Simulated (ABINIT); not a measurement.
# BaMg2Sb2 (P-3m1): a self-consistent loop beyond G0W0, cycle by cycle, part 2 of 2

Aim: iterate the self-energy on BaMg2Sb2 (P-3m1) and follow the gap from cycle to cycle.

ABINIT 10.8.3; LDA and many-body steps on it, plane waves. Known limits of the many-body steps: not at the basis limit; no spin-orbit coupling; coarse k mesh.

So far. Step 5 (evGW0, cycle 1): Against G0W0 in ABINIT (3×3×1 mesh, 143 bands, screening to 106.1 eV, Godby-Needs plasmon pole), the gap moves by +0.080 eV. This first cycle still uses the starting levels; it takes the full correction, at all points of the mesh, and its linearised value is 1.354 eV. Step 6 (evGW0, cycle 2): Against the cycle before, the gap moves by −0.037 eV.

## (7) evGW0, cycle 3

Level of this step: evGW0 on LDA, plane waves, norm-conserving pseudopotentials (ABINIT).

File run.abi:

```
acell 3*1.0 Angstrom
rprim 
  4.770000000028 -0.000000000006 0.000000000000
  -2.385000000008 4.130941176079 0.000000000000
  0.000000000000 0.000000000000 8.100000000000
ntypat 3
znucl 56 12 51
natom 5
typat 1 2 2 3 3
xred 
  0.000000000000 0.000000000000 0.000000000000
  0.333333333333 0.666666666667 0.624700000000
  0.666666666667 0.333333333333 0.375300000000
  0.333333333333 0.666666666667 0.268000000000
  0.666666666667 0.333333333333 0.732000000000
pp_dirpath "pseudos"
pseudos "Ba.upf, Mg.upf, Sb.upf"
ecut 40
ngkpt 3 3 1
nshiftk 1
shiftk 0 0 0
kptopt 1
chksymbreak 0
istwfk *1
occopt 1
irdwfk 1
optdriver 4
nband 143
gwcalctyp 10
ecutsigx 40
symsigma 1
nkptgw 3
kptgw 
  0.0000000000 0.0000000000 0.0000000000
  0.3333333333 0.0000000000 0.0000000000
  0.3333333333 0.3333333333 0.0000000000
bdgw 
  31 43
  31 43
  31 43
ecuteps 3.9
irdscr 1
ppmodel 1
irdqps 1
indata_prefix "in"
outdata_prefix "out"
tmpdata_prefix "tmp"
```

On the command line:

```console
$ OMP_NUM_THREADS=1 mpirun -n 4 abinit run.abi > log
```

Numbers of over 12 decimals in the logs are rounded to 6 here.

Output:

```text
.Version 10.8.3 of ABINIT. v10.8.2 released Aug 2026.

 Symmetries : space group P-3 m 1 (#164); Bravais hP (primitive hexag.)
[... echo of the input left out ...]
== DATASET  1 ==================================================================
-   mpi_nproc: 4, omp_nthreads: 1 (-1 if OMP is not activated)

--- !DatasetInfo
iteration_state: {dtset: 1, }
dimensions: {natom: 5, nkpt: 3, mband: 143, nsppol: 1, nspinor: 1, nspden: 1, mpw: 13038, }
cutoff_energies: {ecut:  40.0, pawecutdg:  -1.0, }
[...]
Convergence of QP corrections
 >>>>> For spin  1 <<<<<
.  kptgw no:  1; Maximum DeltaE = (   0.000   0.000) for band index:  1
.  kptgw no:  2; Maximum DeltaE = (   0.000   0.000) for band index:  1
.  kptgw no:  3; Maximum DeltaE = (   0.000   0.000) for band index:  1

== END DATASET(S) ==============================================================
================================================================================

 -outvars: echo values of variables after computation  --------
           etotal      0.0000000000E+00
            nband         143
             nkpt           3
          spgroup         164
 [... the other variables as echoed above ...]

 Calculation completed.
```

Wall time 1.9 min (4 MPI ranks of Intel Xeon Platinum 8259CL at 2.50GHz (Skylake/Cascade Lake), shared host); peak memory 1.7 GiB; 7.4 min of CPU time.

This step gave:

| Property | Result |
| --- | --- |
| quasiparticle gap on the points computed | 1.400 eV |
| gap of the density functional on the mesh | 1.039 eV |
| k of the valence top | 0, 0, 0 |
| k of the conduction bottom | 0.3333, 0, 0 |
| least direct quasiparticle gap on the computed points | 2.008 eV |

Against the cycle before, the gap moves by +0.003 eV.

## (8) Screening, 3×3×1 mesh, 143 bands, screening to 106.1 eV

This step: RPA screening on LDA, plane waves, norm-conserving pseudopotentials.

run.abi, as its differences from that of step 7:

```diff
@@ -26,20 +26,13 @@
 irdwfk 1
-optdriver 4
+optdriver 3
 nband 143
+ecuteps 3.9
+inclvkb 2
+awtr 1
+symchi 1
 gwcalctyp 10
-ecutsigx 40
-symsigma 1
-nkptgw 3
-kptgw 
-  0.0000000000 0.0000000000 0.0000000000
-  0.3333333333 0.0000000000 0.0000000000
-  0.3333333333 0.3333333333 0.0000000000
-bdgw 
-  31 43
-  31 43
-  31 43
-ecuteps 3.9
-irdscr 1
-ppmodel 1
-irdqps 1
+mbpt_sciss 0.499 eV
+nqptdm 1
+qptdm 
+  0 0 0
 indata_prefix "in"
```

Output:

```text
.Version 10.8.3 of ABINIT. v10.8.2 released Aug 2026.

 Symmetries : space group P-3 m 1 (#164); Bravais hP (primitive hexag.)
[... echo of the input left out ...]
== DATASET  1 ==================================================================
-   mpi_nproc: 4, omp_nthreads: 1 (-1 if OMP is not activated)

--- !DatasetInfo
iteration_state: {dtset: 1, }
dimensions: {natom: 5, nkpt: 3, mband: 143, nsppol: 1, nspinor: 1, nspden: 1, mpw: 13038, }
cutoff_energies: {ecut:  40.0, pawecutdg:  -1.0, }
electrons: {nelect:   7.60000000E+01, charge:   0.00000000E+00, occopt:   1.00000000E+00, tsmear:   1.00000000E-02, }

 SCREENING: Calculation of the susceptibility and dielectric matrices

 Based on a program developped by R.W. Godby, V. Olevano, G. Onida, and L. Reining.
 Incorporated in ABINIT by V. Olevano, G.-M. Rignanese, and M. Torrent.
.Using double precision arithmetic ; gwpc =  8

[... cell and pseudopotentials left out ...]
--------------------------------------------------------------------------------

 ==== K-mesh for the wavefunctions ====
 Number of points in the irreducible wedge :     3
[... list of points left out ...]
 Together with 12 symmetry operations and time-reversal symmetry
 yields     9 points in the full Brillouin Zone.

 ==== Q-mesh for the screening function ====
 Number of points in the irreducible wedge :     3
[... list of points left out ...]
 Together with 12 symmetry operations and time-reversal symmetry
 yields     9 points in the full Brillouin Zone.

 setmesh: FFT mesh size selected  =    30x   30x   60
          total number of points  =        54000

 vcoul_init : cutoff-mode = AUXILIARY_FUNCTION
 q-points for optical limit:   1
     1)      0.000010    0.000020    0.000030

 Dielectric matrix will be calculated only for some
 selected q points provided by the user through the input variables
 nqptdm and qptdm

- screening: taking advantage of time-reversal symmetry
- Maximum band index for partially occupied states nbvw = 38
- Remaining bands to be divided among processors   nbcw = 105
- Number of bands treated by each node ~26

 rdqps: reading QP wavefunctions of the previous step
        looking for file in_QPS
 file not found, 1st iteration initialized with KS eigenelements

 screening : performing a first self-consistency
 update of the energies in W by a scissor operator
 applying a scissor operator of [eV] :   0.499

 Number of electrons calculated from density =   76.0000; Expected =   76.0000
 average of density, n =  0.070561
 r_s =    1.5012
 omega_plasma =   25.6235 [eV]

 calculating chi0 at frequencies [eV] :
  1    0.000000E+00    0.000000E+00
  2    0.000000E+00    2.562347E+01

--------------------------------------------------------------------------------
  q-point number  1        q = ( 0.000000, 0.000000, 0.000000) [r.l.u.]
--------------------------------------------------------------------------------
[... chi0 elements left out ...]
 For q-point:  0.000010 0.000020 0.000030
  dielectric constant =  15.5195
  dielectric constant without local fields =  17.3781

  Average fulfillment of the sum rule on Im[epsilon] for q-point    1 :     42.10  [%]
[... wings left out ...]
== END DATASET(S) ==============================================================
================================================================================

 -outvars: echo values of variables after computation  --------
           etotal      0.0000000000E+00
            nband         143
             nkpt           3
          spgroup         164
 [... the other variables as echoed above ...]

 Calculation completed.
```

Run time: 53 s. Hardware: 4 MPI ranks; peak memory 1.4 GiB; 3.5 min of CPU time.

Numbers from this step:

```
ε∞ with local fields, on this mesh, along the program's q direction : 15.52
the same without local fields                                       : 17.38
plasma frequency                                                    : 25.62 eV
plane waves in the screening matrix                                 : 379
```

This screening uses the functional's bands under a rigid shift, the mean opening of the cycle before.

## (9) Screening, 3×3×1 mesh, 143 bands, screening to 106.1 eV

This step: RPA screening on LDA from quasiparticle energies, plane waves, norm-conserving pseudopotentials.

run.abi, as its differences from that of step 8:

```diff
@@ -32,7 +32,8 @@
 symchi 1
+irdqps 1
 gwcalctyp 10
-mbpt_sciss 0.499 eV
-nqptdm 1
+nqptdm 2
 qptdm 
-  0 0 0
+  0.3333333333 0.0000000000 0.0000000000
+  0.3333333333 0.3333333333 0.0000000000
 indata_prefix "in"
```

File mrgscr.stdin:

```
2
merged
q0_SCR
out_SCR
1
```

On the command line:

```console
$ OMP_NUM_THREADS=1 mpirun -n 4 abinit run.abi > log; mrgscr < mrgscr.stdin
```

Output:

```text
.Version 10.8.3 of ABINIT. v10.8.2 released Aug 2026.

 Symmetries : space group P-3 m 1 (#164); Bravais hP (primitive hexag.)
[... echo of the input left out ...]
== DATASET  1 ==================================================================
-   mpi_nproc: 4, omp_nthreads: 1 (-1 if OMP is not activated)

--- !DatasetInfo
iteration_state: {dtset: 1, }
dimensions: {natom: 5, nkpt: 3, mband: 143, nsppol: 1, nspinor: 1, nspden: 1, mpw: 13038, }
cutoff_energies: {ecut:  40.0, pawecutdg:  -1.0, }
[...]
q-point number  2        q = ( 0.333333, 0.333333, 0.000000) [r.l.u.]
--------------------------------------------------------------------------------
[... chi0 elements left out ...]
  Average fulfillment of the sum rule on Im[epsilon] for q-point    3 :     42.61  [%]

== END DATASET(S) ==============================================================
================================================================================

 -outvars: echo values of variables after computation  --------
           etotal      0.0000000000E+00
            nband         143
             nkpt           3
          spgroup         164
 [... the other variables as echoed above ...]

 Calculation completed.
```

It took 46 s on 4 MPI ranks; peak memory 1.2 GiB.

Numbers from this step:

```yaml
plasma_frequency: 25.62 eV
plane_waves_in_the_screening_matrix: 379
```

This screening reads the quasiparticle levels of the cycle before.

## (10) evGW, cycle 1

This step: evGW on LDA, plane waves, norm-conserving pseudopotentials.

run.abi, as its differences from that of step 9:

```diff
@@ -26,14 +26,20 @@
 irdwfk 1
-optdriver 3
+optdriver 4
 nband 143
-ecuteps 3.9
-inclvkb 2
-awtr 1
-symchi 1
-irdqps 1
 gwcalctyp 10
-nqptdm 2
-qptdm 
+ecutsigx 40
+symsigma 1
+nkptgw 3
+kptgw 
+  0.0000000000 0.0000000000 0.0000000000
   0.3333333333 0.0000000000 0.0000000000
   0.3333333333 0.3333333333 0.0000000000
+bdgw 
+  31 43
+  31 43
+  31 43
+ecuteps 3.9
+irdscr 1
+ppmodel 1
+irdqps 1
 indata_prefix "in"
```

On the command line:

```console
$ OMP_NUM_THREADS=1 mpirun -n 4 abinit run.abi > log
```

Output:

```text
.Version 10.8.3 of ABINIT. v10.8.2 released Aug 2026.

 Symmetries : space group P-3 m 1 (#164); Bravais hP (primitive hexag.)
[... echo of the input left out ...]
== DATASET  1 ==================================================================
-   mpi_nproc: 4, omp_nthreads: 1 (-1 if OMP is not activated)

--- !DatasetInfo
iteration_state: {dtset: 1, }
dimensions: {natom: 5, nkpt: 3, mband: 143, nsppol: 1, nspinor: 1, nspden: 1, mpw: 13038, }
cutoff_energies: {ecut:  40.0, pawecutdg:  -1.0, }
[...]
Convergence of QP corrections
 >>>>> For spin  1 <<<<<
.  kptgw no:  1; Maximum DeltaE = (   0.000   0.000) for band index:  1
.  kptgw no:  2; Maximum DeltaE = (     NaN     NaN) for band index:  1
.  kptgw no:  3; Maximum DeltaE = (  -0.019  -0.000) for band index: 10

== END DATASET(S) ==============================================================
================================================================================

 -outvars: echo values of variables after computation  --------
           etotal      0.0000000000E+00
            nband         143
             nkpt           3
          spgroup         164
 [... the other variables as echoed above ...]

 Calculation completed.
```

It took 99 s on 4 MPI ranks; peak memory 1.7 GiB; 6.6 min of CPU time.

This step gave:

```yaml
quasiparticle_gap_on_the_points_computed: 1.471 eV
gap_of_the_density_functional_on_the_mesh: 1.039 eV
k_of_the_valence_top: 0, 0, 0
k_of_the_conduction_bottom: 0.3333, 0, 0
least_direct_quasiparticle_gap_on_the_computed_points: 2.076 eV
```

Against G0W0 in ABINIT (3×3×1 mesh, 143 bands, screening to 106.1 eV, Godby-Needs plasmon pole), the gap moves by +0.117 eV.

## (11) Screening, 3×3×1 mesh, 143 bands, screening to 106.1 eV

This step: RPA screening on LDA, plane waves, norm-conserving pseudopotentials.

run.abi, as its differences from that of step 10:

```diff
@@ -26,20 +26,13 @@
 irdwfk 1
-optdriver 4
+optdriver 3
 nband 143
+ecuteps 3.9
+inclvkb 2
+awtr 1
+symchi 1
 gwcalctyp 10
-ecutsigx 40
-symsigma 1
-nkptgw 3
-kptgw 
-  0.0000000000 0.0000000000 0.0000000000
-  0.3333333333 0.0000000000 0.0000000000
-  0.3333333333 0.3333333333 0.0000000000
-bdgw 
-  31 43
-  31 43
-  31 43
-ecuteps 3.9
-irdscr 1
-ppmodel 1
-irdqps 1
+mbpt_sciss 0.571 eV
+nqptdm 1
+qptdm 
+  0 0 0
 indata_prefix "in"
```

Output:

```text
.Version 10.8.3 of ABINIT. v10.8.2 released Aug 2026.

 Symmetries : space group P-3 m 1 (#164); Bravais hP (primitive hexag.)
[... echo of the input left out ...]
== DATASET  1 ==================================================================
-   mpi_nproc: 4, omp_nthreads: 1 (-1 if OMP is not activated)

--- !DatasetInfo
iteration_state: {dtset: 1, }
dimensions: {natom: 5, nkpt: 3, mband: 143, nsppol: 1, nspinor: 1, nspden: 1, mpw: 13038, }
cutoff_energies: {ecut:  40.0, pawecutdg:  -1.0, }
[...]
[... chi0 elements left out ...]
 For q-point:  0.000010 0.000020 0.000030
  dielectric constant =  15.1723
  dielectric constant without local fields =  16.9707

  Average fulfillment of the sum rule on Im[epsilon] for q-point    1 :     42.26  [%]
[... wings left out ...]
== END DATASET(S) ==============================================================
================================================================================

 -outvars: echo values of variables after computation  --------
           etotal      0.0000000000E+00
            nband         143
             nkpt           3
          spgroup         164
 [... the other variables as echoed above ...]

 Calculation completed.
```

It took 54 s on 4 MPI ranks; peak memory 1.4 GiB; 3.6 min of CPU time.

Numbers from this step:

| Item | Value |
| --- | --- |
| ε∞ with local fields, on this mesh, along the program's q direction | 15.17 |
| the same without local fields | 16.97 |
| plasma frequency | 25.62 eV |
| plane waves in the screening matrix | 379 |

This screening uses the functional's bands under a rigid shift, the mean opening of the cycle before.

## (12) Screening, 3×3×1 mesh, 143 bands, screening to 106.1 eV

This step: RPA screening on LDA from quasiparticle energies, plane waves, norm-conserving pseudopotentials.

run.abi, as its differences from that of step 11:

```diff
@@ -32,7 +32,8 @@
 symchi 1
+irdqps 1
 gwcalctyp 10
-mbpt_sciss 0.571 eV
-nqptdm 1
+nqptdm 2
 qptdm 
-  0 0 0
+  0.3333333333 0.0000000000 0.0000000000
+  0.3333333333 0.3333333333 0.0000000000
 indata_prefix "in"
```

mrgscr.stdin is that of step 9.

On the command line:

```console
$ OMP_NUM_THREADS=1 mpirun -n 4 abinit run.abi > log; mrgscr < mrgscr.stdin
```

Output:

```text
.Version 10.8.3 of ABINIT. v10.8.2 released Aug 2026.

 Symmetries : space group P-3 m 1 (#164); Bravais hP (primitive hexag.)
[... echo of the input left out ...]
== DATASET  1 ==================================================================
-   mpi_nproc: 4, omp_nthreads: 1 (-1 if OMP is not activated)

--- !DatasetInfo
iteration_state: {dtset: 1, }
dimensions: {natom: 5, nkpt: 3, mband: 143, nsppol: 1, nspinor: 1, nspden: 1, mpw: 13038, }
cutoff_energies: {ecut:  40.0, pawecutdg:  -1.0, }
[...]
q-point number  2        q = ( 0.333333, 0.333333, 0.000000) [r.l.u.]
--------------------------------------------------------------------------------
[... chi0 elements left out ...]
  Average fulfillment of the sum rule on Im[epsilon] for q-point    3 :     42.70  [%]

== END DATASET(S) ==============================================================
================================================================================

 -outvars: echo values of variables after computation  --------
           etotal      0.0000000000E+00
            nband         143
             nkpt           3
          spgroup         164
 [... the other variables as echoed above ...]

 Calculation completed.
```

The job ended after 45 s (4 MPI ranks; peak memory 1.2 GiB; 3 min of CPU time).

Numbers from this step:

```yaml
plasma_frequency: 25.62 eV
plane_waves_in_the_screening_matrix: 379
```

This screening reads the quasiparticle levels of the cycle before.

## (13) evGW, cycle 2

This step: evGW on LDA, plane waves, norm-conserving pseudopotentials.

run.abi, as its differences from that of step 12:

```diff
@@ -26,14 +26,20 @@
 irdwfk 1
-optdriver 3
+optdriver 4
 nband 143
-ecuteps 3.9
-inclvkb 2
-awtr 1
-symchi 1
-irdqps 1
 gwcalctyp 10
-nqptdm 2
-qptdm 
+ecutsigx 40
+symsigma 1
+nkptgw 3
+kptgw 
+  0.0000000000 0.0000000000 0.0000000000
   0.3333333333 0.0000000000 0.0000000000
   0.3333333333 0.3333333333 0.0000000000
+bdgw 
+  31 43
+  31 43
+  31 43
+ecuteps 3.9
+irdscr 1
+ppmodel 1
+irdqps 1
 indata_prefix "in"
```

On the command line:

```console
$ OMP_NUM_THREADS=1 mpirun -n 4 abinit run.abi > log
```

Output:

```text
.Version 10.8.3 of ABINIT. v10.8.2 released Aug 2026.

 Symmetries : space group P-3 m 1 (#164); Bravais hP (primitive hexag.)
[... echo of the input left out ...]
== DATASET  1 ==================================================================
-   mpi_nproc: 4, omp_nthreads: 1 (-1 if OMP is not activated)

--- !DatasetInfo
iteration_state: {dtset: 1, }
dimensions: {natom: 5, nkpt: 3, mband: 143, nsppol: 1, nspinor: 1, nspden: 1, mpw: 13038, }
cutoff_energies: {ecut:  40.0, pawecutdg:  -1.0, }
[...]
Convergence of QP corrections
 >>>>> For spin  1 <<<<<
.  kptgw no:  1; Maximum DeltaE = (   0.000   0.000) for band index:  2
.  kptgw no:  2; Maximum DeltaE = (   0.000   0.000) for band index:  2
.  kptgw no:  3; Maximum DeltaE = (   0.000   0.000) for band index:  1

== END DATASET(S) ==============================================================
================================================================================

 -outvars: echo values of variables after computation  --------
           etotal      0.0000000000E+00
            nband         143
             nkpt           3
          spgroup         164
 [... the other variables as echoed above ...]

 Calculation completed.
```

Run time: 1.8 min. Hardware: 4 MPI ranks; peak memory 1.7 GiB; 7 min of CPU time.

This step gave:

```yaml
quasiparticle_gap_on_the_points_computed: 1.474 eV
gap_of_the_density_functional_on_the_mesh: 1.039 eV
k_of_the_valence_top: 0, 0, 0
k_of_the_conduction_bottom: 0.3333, 0, 0
least_direct_quasiparticle_gap_on_the_computed_points: 2.078 eV
```

Against the cycle before, the gap moves by +0.003 eV.

## (14) Side by side

Times are wall times on 4 MPI ranks of Intel Xeon Platinum 8259CL at 2.50GHz (Skylake/Cascade Lake), shared host, good to a factor of about two. A run's time includes the screening step that it read.

```csv
run,mesh,bands,screening cutoff (eV),DFT gap (eV),gap on the mesh (eV),direct (eV),ε∞ used,time
G0W0,3×3×1,143,106.1,1.039,1.354,1.953,18.61,2.2 min
"evGW0, cycle 1",3×3×1,143,106.1,1.039,1.434,2.082,18.61,3.4 min
"evGW0, cycle 2",3×3×1,143,106.1,1.039,1.397,1.996,18.61,3.7 min
"evGW0, cycle 3",3×3×1,143,106.1,1.039,1.400,2.008,18.61,3.5 min
"evGW, cycle 1",3×3×1,143,106.1,1.039,1.471,2.076,15.52,3.3 min
"evGW, cycle 2",3×3×1,143,106.1,1.039,1.474,2.078,15.17,3.4 min
```

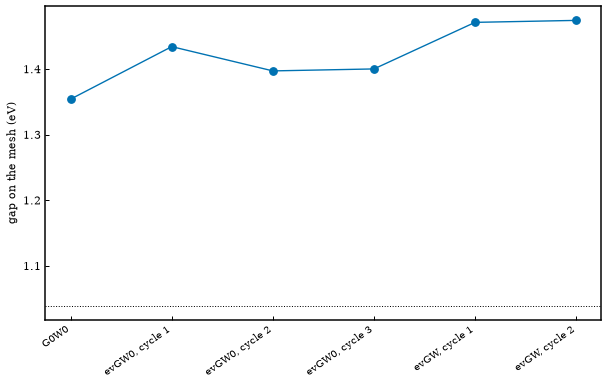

The gap through the cycles; the dotted line is the starting gap.

## (15) Outcome

| Property | Result |
| --- | --- |
| G0W0 | 1.354 eV |
| evGW0, cycle 1 | 1.434 eV |
| evGW0, cycle 2 | 1.397 eV |
| evGW0, cycle 3 | 1.400 eV |
| evGW, cycle 1 | 1.471 eV |
| evGW, cycle 2 | 1.474 eV |
| known limits | not at the basis limit; no spin-orbit coupling; coarse k mesh |

**Reading.** Only the bands that the input lists are updated; the others, empty or deep, keep the functional's energies or take a rigid shift. The evGW loop starts from the last levels of evGW0, so its cycles and time come on top of those. evGW0 ends at 1.40 eV, +0.05 eV from G0W0, after 3 cycles that took 5.7 min beside the first screening; the last moved the gap by 0.003 eV. evGW ends at 1.47 eV, +0.12 eV from G0W0, after 2 cycles that took 6.7 min beside the first screening; the last moved the gap by 0.003 eV. The first cycle of evGW0 takes the full correction, without the factor Z, so it overshoots the one-shot value. Bands and cutoff are finite, so the gap is not at the basis limit. The miss can reach some tenths of an eV and take either sign; the mesh is an error of its own. In the G0W0 runs levels were corrected at 2 k points alone, so a gap called «on the mesh» is the least over those, and an edge elsewhere would be missed. A denser mesh or path gives a starting gap of 0.78 eV: the GW mesh misses a band edge, so its gaps are not the fundamental one. The 3×3×1 mesh is coarse for this cell, which bears on the long-range parts of exchange and screening. In the updated screening the q = 0 part is built from Kohn-Sham bands under a rigid shift, the other q from the quasiparticle levels. The many-body steps are scalar-relativistic: spin-orbit coupling is not in them.

[Paths, hosts, dates, memory and timing lines, banners, echoed tables and standing remarks are left out of the program output.]

[Logs are printed without paths, hosts, clocks, repeated set-up lines and the standing remarks that a program may print on its own settings, such as how far it seeks lower states.]

[Runs of the session that timed out or met a known fault of the program may be left out.]

[Hosts, paths, dates, database ids (printed as entryN), source tags and the programs' standing remarks are cut or masked in the printed files.]

[G0W0 gaps are taken among the corrected bands and points alone; a level outside them can change the order at an edge.]

[Where the unnamed code stands beside ABINIT at settings called matched, ABINIT's density can come from a denser mesh and the files from another edition; pairs whose starting gaps differed by over 0.03 eV were left out, so agreement reads better than it is.]
